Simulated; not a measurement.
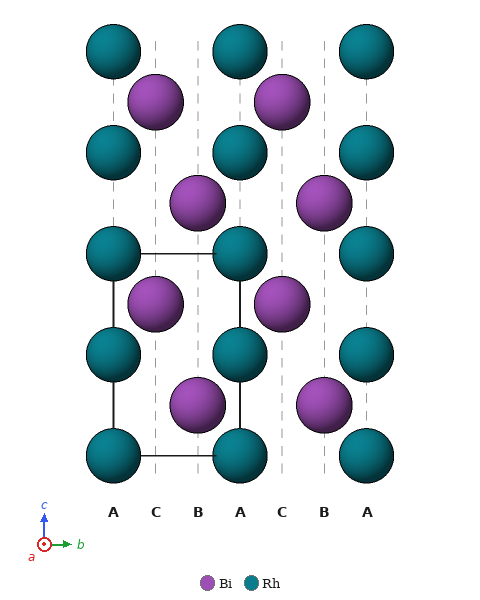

Projection along an edge of the hexagonal mesh, stacking direction c upwards. The dashed lines mark the three columns A (0, 0), B (1/3, 2/3) and C (2/3, 1/3). The sequence starts with the first layer at or above the cell's origin.

BiRh (space group P6_3/mmc, No. 194): a calculation's input that goes back to an entry of the Crystallography Open Database (an earlier step may have relaxed or displaced it).

Question: Give the sequence of layers in one repeat, with element and column.

Answer: Rh(A) – Bi(B) – Rh(A) – Bi(C) (four layers in 5.66 Å).

Run time: the calculation behind this (4 atoms in its input) took 1.7 min on one thread (processor not recorded). The program was a development build.
